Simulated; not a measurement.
# TiO2: 7 runs along one coordinate

System: TiO2 (I4₁/amd, 6 atoms in the cell).
Method: DFT PBE+U, scalar-relativistic, plane waves, PAW, Ueff = 4 eV on Ti d, no spin polarisation.

The 7 runs differ only in the geometry, by a strain of the cell at fixed fractional positions. Against run 4, the strain is εzz = η. The structure derives from an entry of the Crystallography Open Database.

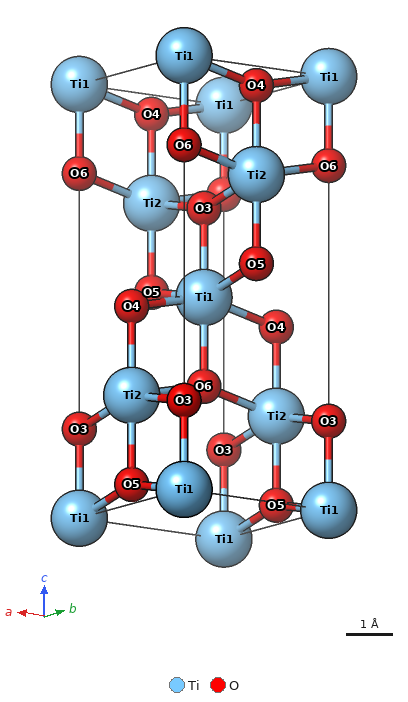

Figure 1. The structure of run 4 (ball-and-stick view of the cell 2 times as large as that of the calculation, set on its symmetry axes, seen at an oblique angle; atoms are numbered from 1 in the order of the input).

### Input of run 4
```yaml
crystal:
  lattice:
    - [-1.9725, 1.9725, 4.8887928505]
    - [1.9725, -1.9725, 4.8887928505]
    - [1.9725, 1.9725, -4.8887928505]
  atoms:
    - { symbol: Ti, position: [0.0, 0.0, 0.0] }
    - { symbol: Ti, position: [0.75, 0.25, 0.5] }
    - { symbol: O, position: [0.2052682436, 0.2052682436, 0.0] }
    - { symbol: O, position: [0.9552682436, 0.4552682436, 0.5] }
    - { symbol: O, position: [0.5447317564, 0.0447317564, 0.5] }
    - { symbol: O, position: [0.7947317564, 0.7947317564, 0.0] }
basis:
  ecutwfc: 520.0
kpoints:
  mp_grid: { grid: [8, 8, 8] }
hamiltonian:
  xc: pbe
  hubbard: { sites: [{ species: Ti, l: d, u_eff: 4.0 }] }
scf:
  occupations: { method: gaussian, width: 0.05 }
output:
  forces: true
  stress: true
  eigenvalues: true
```

Command:
```bash
dft run input.yaml --threads 2 --pin off --max-ram 4096MiB --backend cpu --events-out ev --progress --plain --runs-dir out
```

Lattice vectors (Å) and fractional positions of run 4:
```
  -1.972500    1.972500    4.888793
   1.972500   -1.972500    4.888793
   1.972500    1.972500   -4.888793
Ti  0.000000  0.000000  0.000000
Ti  0.750000  0.250000  0.500000
O   0.205268  0.205268  0.000000
O   0.955268  0.455268  0.500000
O   0.544732  0.044732  0.500000
O   0.794732  0.794732  0.000000
```

Run 3 differs from it as follows:
```diff
-    - [-1.9725, 1.9725, 4.8887928505]
-    - [1.9725, -1.9725, 4.8887928505]
-    - [1.9725, 1.9725, -4.8887928505]
+    - [-1.9725, 1.9725, 4.75845]
+    - [1.9725, -1.9725, 4.75845]
+    - [1.9725, 1.9725, -4.75845]
```

### Results, with one run withheld

```tsv
run	strain parameter η (%)	free energy per atom, from the lowest run given (meV)	pressure (GPa)	gap on the mesh (eV)
1	−7.9998	65.76	9.85	2.82
2	−5.3335	12.91	1.26	2.71
3	−2.6662	?	?	?
4	0.0000	0.00	−10.87	2.48
5	2.6664	24.68	−15.07	2.37
6	5.3338	62.75	−18.36	2.27
7	8.0001	110.15	−20.91	2.18
```

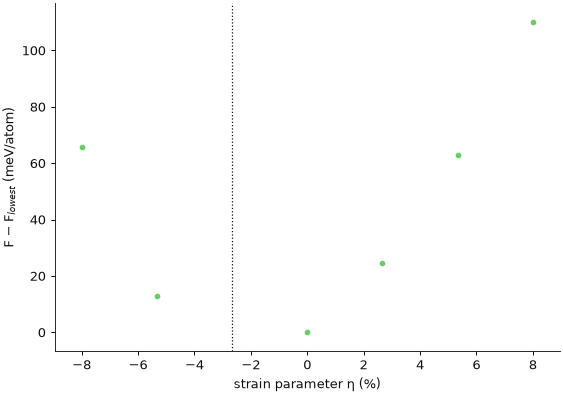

Figure 2. Free energy per atom of the runs given; the dotted line marks run 3.

What should run 3 give?

A cubic polynomial in the coordinate, fitted to the 6 runs given, misses them by at most 0.75 meV per atom. With x = η − 0.4445, it reads F = 2.2922 + 7.3972 x + 1.3094 x² − 0.053568 x³ (meV per atom). At run 3 it gives −6.44 meV per atom, and the run itself gives −6.15. The fit has its minimum at η = −2.0103 %. The gap on the mesh goes, without turning, from 2.82 eV in run 1 to 2.18 eV in run 7; run 3 has 2.59 eV. These are gaps of this functional on this mesh, which can miss the band edges; they aren't the measured gap.

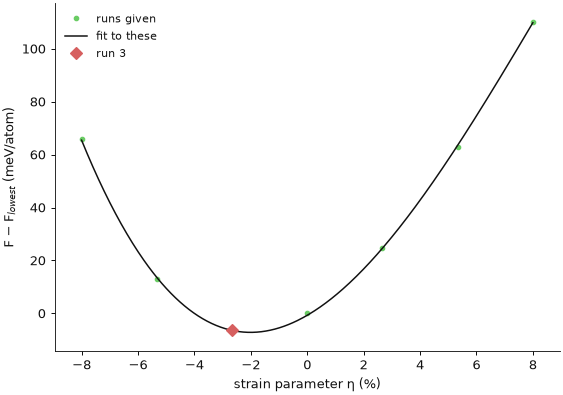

Figure 3. The fit and the withheld run.

### Output, shortened to warnings, some set-up lines, iterations and results (run 3)
```
Basis set: ecut = 520 eV, 2009 PW (Γ), exchange–correlation on 90×90×90 points (8 copies of the dense FFT grid, shifted against one another)
Symmetry: 16 space group operations
k-points: 59 of 512
Initial density: superposition of atomic densities (chi_scale 0.1, normalization cell, long waves of neutral atoms under a Hubbard term (reshape's long-wave potential 0.00 eV rms, cloud 2.26 Å wide))
[...]
SCF iter   1: F=—  HF=-7271.462266 eV  |F-HF|=—  |Δ(HF+E_count)|=         —  Δρ=8.46e-2  dr2=5.85e0  ethr=3.10e-3  ⟨swp⟩=4.6  Hψ=7116  notcnv=0
SCF iter   2: F=—  HF=-7272.262122 eV  |F-HF|=—  |Δ(HF+E_count)|=   8.00e-1  Δρ=1.31e-1  dr2=1.23e1  ethr=3.10e-3  ⟨swp⟩=3.0  Hψ=4025  notcnv=0  defer=103
SCF iter   3: F=—  HF=-7270.566880 eV  |F-HF|=—  |Δ(HF+E_count)|=    1.70e0  Δρ=2.54e-2  dr2=2.48e-1  ethr=3.10e-3  ⟨swp⟩=4.1  Hψ=3598  notcnv=0  defer=103
SCF iter   4: F=—  HF=-7270.684280 eV  |F-HF|=—  |Δ(HF+E_count)|=   1.17e-1  Δρ=1.05e-2  dr2=3.29e-2  ethr=5.17e-4  ⟨swp⟩=2.8  Hψ=3095  notcnv=0  defer=97
SCF iter   5: F=—  HF=-7270.711548 eV  |F-HF|=—  |Δ(HF+E_count)|=   2.73e-2  Δρ=2.15e-3  dr2=1.92e-3  ethr=6.85e-5  ⟨swp⟩=2.3  Hψ=2612  notcnv=0  defer=97
SCF iter   6: F=—  HF=-7270.712105 eV  |F-HF|=—  |Δ(HF+E_count)|=   5.57e-4  Δρ=5.11e-4  dr2=1.46e-4  ethr=3.99e-6  ⟨swp⟩=2.5  Hψ=3249  notcnv=0  defer=97
SCF iter   7: F=—  HF=-7270.712089 eV  |F-HF|=—  |Δ(HF+E_count)|=   1.56e-5  Δρ=6.56e-5  dr2=1.66e-6  ethr=3.05e-7  ⟨swp⟩=2.1  Hψ=2418  notcnv=0  defer=97
SCF iter   8: F=—  HF=-7270.712155 eV  |F-HF|=—  |Δ(HF+E_count)|=   6.58e-5  Δρ=1.12e-5  dr2=7.27e-8  ethr=2.08e-10  ⟨swp⟩=9.0  Hψ=8851  notcnv=0
SCF iter   9: F=-7270.712155 eV  HF=-7270.712155 eV  |F-HF|=4.88e-9  |Δ(HF+E_count)|=   5.18e-9  Δρ=2.55e-6  dr2=5.47e-9  ethr=1.52e-10  ⟨swp⟩=2.3  Hψ=5648  notcnv=0
SCF 1 converged in 9 iterations: F = -7270.712155 eV  dr2 = 5.47e-9
SCF converged after 9 iterations
Free energy (F): -7270.712155 eV
Harris-Foulkes:  -7270.712155 eV  (|F-HF|=4.88e-9)
Internal energy: -7270.712155 eV  (E = F + TS)
E sigma→0 (E₀):  -7270.712155 eV
Fermi energy:    7.736744 eV
--- Per-component energies (eV) ---
  E_band       = -508.314661
  E_kinetic    = 1237.946057
  E_local      = -3736.032784  (includes V_loc(G=0)·N_el)
  E_nonlocal   = 193.834937
  E_hartree    = 1442.521185
  E_xc         = -491.073556
  E_vxc        = -621.632028  (∫ρ·V_xc dr)
  E_hubbard    = 6.354963  (on-site DFT+U / exact-exchange correction)
  E_vhub       = 4.459901  (the Hubbard potential's part of the band-sum identity)
  E_paw        = -2719.483528  (= ΣΔE_a)
  E_vpaw       = -471.938481  (= ΣTr[D̂ρ^β])
  E_aug_tail   = 0.003068  (compensation charges beyond the density's cutoff)
  E_ewald      = -3204.782496
  E_smearing   = -0.000000  (= −TS)
  E_closure    = 0.000000  (closes the sum)
  Σ components = -7270.712155   (vs F -7270.712155, Δ=0.00e0)
--- Forces (eV/Å), atoms counted from 1 ---
  atom   1  Ti    -0.00000000     0.00000000     0.00000000
  atom   2  Ti    -0.00000000     0.00000000     0.00000000
  atom   3  O      0.00000000     0.00000000     0.42542874
  atom   4  O      0.00000000    -0.00000000     0.42542874
  atom   5  O      0.00000000     0.00000000    -0.42542874
  atom   6  O     -0.00000000     0.00000000    -0.42542874
  max |Σ_I F_I| component: 1.67e-16 eV/Å
--- Stress (GPa, compression-positive) ---
       -9.510460      -0.000000       0.000000
       -0.000000      -9.510460       0.000000
        0.000000      -0.000000       2.460623
  P = ⅓ Tr σ = -5.5201 GPa (-55.201 kbar)
Occupation matrices written to [file]
```

Run times: 7 timed runs behind this (PBE+U single point; inputs of 6 atoms) took 20 to 23 s of wall time each (median 22 s), on 2 threads of Intel Xeon at 2.5 GHz (Skylake/Cascade Lake). The hosts were shared with other jobs. The program was a development build.
